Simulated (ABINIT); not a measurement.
## AlAs (F-43m): ε∞ against volume

The cell of AlAs (F-43m) is scaled evenly and the response computed anew at each volume, on one mesh.

The structure is cubic, space group F-43m (No. 216). The conventional cell has a = 5.661 Å, b = 5.661 Å, c = 5.661 Å, α = 90.00°, β = 90.00°, γ = 90.00°. As on site c is surrounded by 4 Al at 2.45 Å. Around Al on site a lie 4 As at 2.45 Å.

Method: ABINIT 10.8.3, LDA, independent particles, k-mesh 10×10×10, Lorentzian half width 0.04 eV.

Launch of the response step: `optic optic.abi`. The series took 4.3 min in all, its band step included, on 4 threads of Intel(R) Xeon(R) Processor @ 2.70GHz, on a shared host.

| V/V₀ | V (Å³, primitive cell) | ε∞ |
| --- | --- | --- |
| 0.94 | 42.63 | 10.031 |
| 0.97 | 43.99 | 10.213 |
| 1.00 | 45.35 | 10.441 |
| 1.03 | 46.71 | ? |
| 1.06 | 48.07 | 11.071 |

For small changes the quantity should be close to linear in ln V.

Working, on the rows shown:

| x = ln(V/V₀) | y = ε∞ |
| --- | --- |
| -0.0618754 | 10.031 |
| -0.0304592 | 10.213 |
| 0 | 10.441 |
| 0.0582689 | 11.071 |

Means: x̄ = -0.0085164, ȳ = 10.439. Σ(x − x̄)(y − ȳ) = 0.06895, Σ(x − x̄)² = 0.007861. Slope = 0.06895 / 0.007861 = 8.771; intercept = ȳ − slope · x̄ = 10.514. The line misses the rows shown by at most 0.073.

Problem. What does the fit predict for the withheld row, and how well does it do?

Solution. At x = 0.029559 the line gives y = 10.773. The run gave 10.720, so the interpolation is off by 0.053, 5 % of the range in the table.

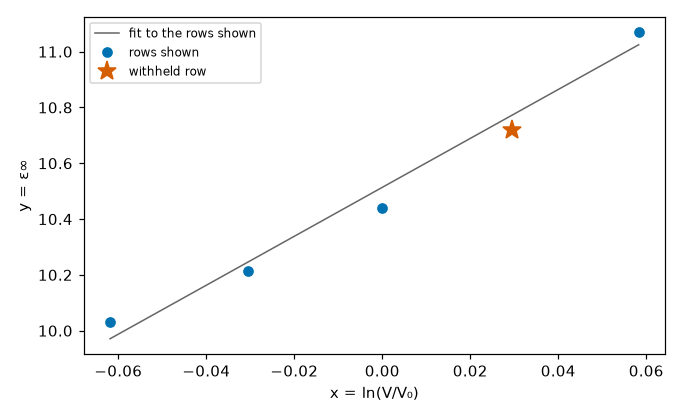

Between the rows on either side of x = 0 the slope is (10.72 − 10.213) / (0.029559 − (-0.030459)) = 8.447. So d ln ε∞/d ln V = +0.81 at V₀: ε∞ falls under slight compression. Fixed polarisabilities with Lorentz local fields (Clausius-Mossotti) would give −(ε − 1)(ε + 2)/3ε = -3.75, so the polarisability itself falls as the cell is compressed. Excitons are left out and so are local fields; LDA gaps are as a rule too small. The values come from a sum over the points of one k-mesh and carry its error, which grows as the direct gap shrinks. Spin-orbit coupling is left out.
